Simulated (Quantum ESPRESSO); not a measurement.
# Cu₃Au: density of states, LDA and PBEsol

Auricupride (Cu₃Au), cubic, space group Pm3̄m (No. 221), with a = 3.740 Å. The same cell was run in Quantum ESPRESSO with LDA and PBEsol. Each set counts from its own Fermi level. Curves are smoothed (Gaussian, σ = 0.1 eV).

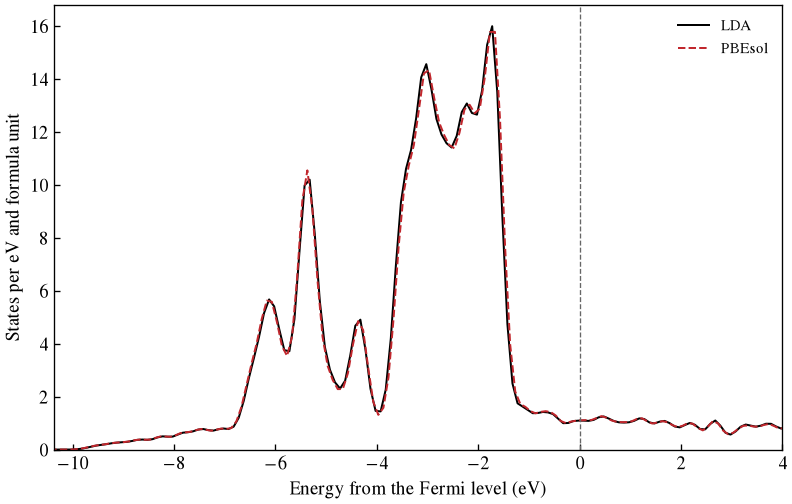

Means are taken over the group of filled bands that holds most of a shell.

| level | states at the Fermi level (per eV and formula unit) | mean energy of filled Cu 3d (eV) |
| --- | --- | --- |
| LDA | 1.1 | −2.71 |
| PBEsol | 1.1 | −2.68 |

The mean energies in the table differ by less than 0.1 eV.

Spin–orbit coupling is left out; with Au it would split and shift some states.

Unless a measurement is named, the values are calculated.

Measured cost of this study's runs, whether or not they are used above (Cu3Au, 4 atoms, k-mesh 10×10×10, cutoff 544.2 eV), all on 4 MPI ranks of Intel Xeon at 2.60GHz (Ice Lake), shared host:

| program | run | level | wall time |
| --- | --- | --- | --- |
| Quantum ESPRESSO's pw.x | SCF | LDA | 17 s |
| Quantum ESPRESSO's projwfc.x | projections | LDA | 2.8 s |
| Quantum ESPRESSO's pw.x | SCF | PBEsol | 17 s |
| Quantum ESPRESSO's projwfc.x | projections | PBEsol | 2.7 s |

Each time is that of one step. Some steps read the files of earlier runs, which need not all be listed here.

[This study's Quantum ESPRESSO runs used version 7.5.]
